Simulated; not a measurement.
# SiS₂: zone-centre modes as displacements

SiS₂ (space group Ibam, No. 72). The arrows show how the atoms move in two of the vibrations at the zone centre; half a period later all arrows turn round. Modes computed with LDA by linear response.

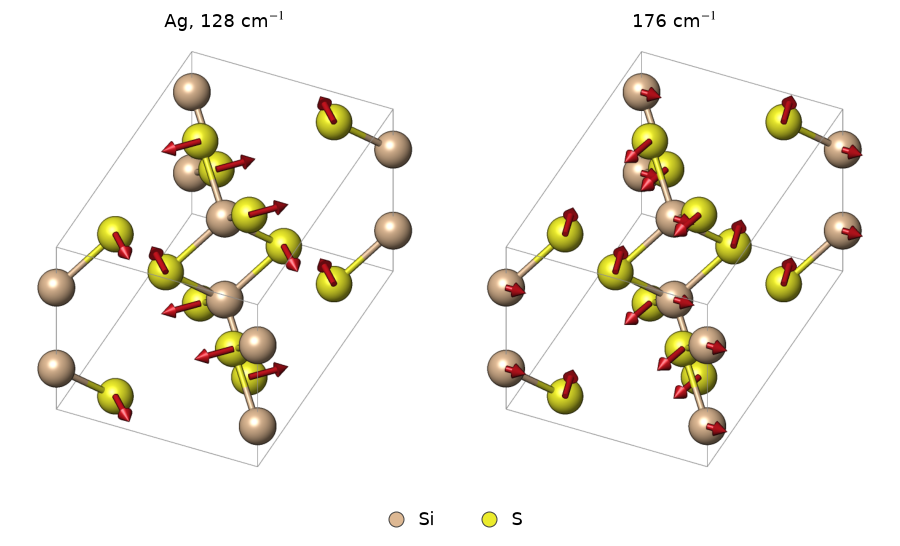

The Ag mode at 128 cm⁻¹: the Si atoms stay at rest and the S atoms move. It is seen in Raman scattering. The mode at 176 cm⁻¹: S has 89 % of the kinetic energy.

Cost of the run (DFPT phonons and Raman tensors, LDA, SiS2, 6 atoms, k-mesh 8×8×8, cutoff 734.7 eV): 11 min of wall time on 16 threads of Arm Neoverse N1, shared host.
